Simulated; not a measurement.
# Run report: CH$_{2}$F$_{2}$, single-point calculation

The run: single-point calculation of CH$_{2}$F$_{2}$. Method and program: RKS revPBE-D4/def2-TZVPPD.

The geometry comes from this level: PBE0-D4/def2-TZVP.

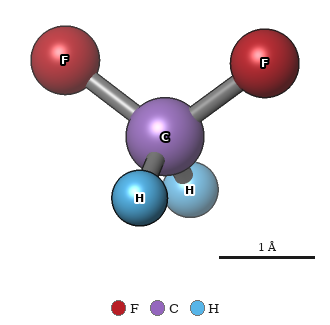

**Figure 1.** The structure as given in the input (ball-and-stick view, seen at a tilt). Bond lengths as drawn: C–F 1.35 Å and C–H 1.09 Å.

## The input
```yaml
crystal:
  periodic: [false, false, false]
  atoms:
    - {symbol: F, position_ang: [-0.633329, -0.869546, 1.864652]}
    - {symbol: C, position_ang: [0.248676, -0.021782, 1.290822]}
    - {symbol: F, position_ang: [-0.438592, 0.978286, 0.696253]}
    - {symbol: H, position_ang: [0.885980, 0.404196, 2.070686]}
    - {symbol: H, position_ang: [0.812337, -0.564276, 0.526762]}
basis:
  gaussian: {orbitals: "def2-TZVPPD.json"}
hamiltonian: {xc: {name: revPBE}, dispersion: d4}
```

Hardware: 4 threads of Intel Xeon, 163 GiB of memory available, shared host.

Run as:
```bash
dft run in.yaml --threads 4 --pin off --events-out ev --progress --plain --max-ram 9574MiB
```

## The program's output
```
Functional definition: revPBE
  name "revPBE"
  cite "Zhang & Yang, Phys. Rev. Lett. 80, 890 (1998) doi:10.1103/PhysRevLett.80.890"
  cite "Perdew, Burke & Ernzerhof, Phys. Rev. Lett. 77, 3865 (1996) doi:10.1103/PhysRevLett.77.3865"
  parameter kappa = 1.245
  parameter beta = 0.06672455060314922
  exchange = pbe_x(kappa = kappa, mu = beta*pi^2/3)
  correlation = pbe_c(beta = beta)
686 factors; their error is unknown
mean field evaluation 1: about -6501.9884 eV, gradient 3.4e1 eV
mean field evaluation 2: about -6500.5971 eV, gradient 4.6e1 eV
mean field evaluation 4: about -6503.9592 eV, gradient 2.9e0 eV
mean field evaluation 8: about -6503.9562 eV, gradient 5.3e-2 eV
mean field -6503.95619090 eV, -239.0159814757 hartree, gradient 5.3e-6 eV, S^2 0.000000; 0 other end points of the search recorded, 0 dependent functions left out
reference -6503.95625039 eV, -239.0159836619 hartree; 13, 13 occupied and 138, 138 virtual orbitals, 686 factors
Total energy: -6504.11435384 eV, -239.0217938565 hartree
```

## Summary

```json
{"quantity": "outcome", "value": "converged"}
{"quantity": "total energy", "value": "−6504.1144 eV"}
{"quantity": "mean-field energy", "value": "−6503.9563 eV"}
{"quantity": "dispersion energy", "value": "−0.1581 eV"}
{"quantity": "SCF solution under orbital rotations", "value": "stable"}
{"quantity": "peak memory", "value": "0.46 GiB"}
```

Run time: the revPBE-D4/def2-TZVPPD run behind this (5 atoms in its input) took 0.4 s of wall time on 4 threads of Intel Xeon 6975P-C. The machine was shared with other jobs. The program was a development build.
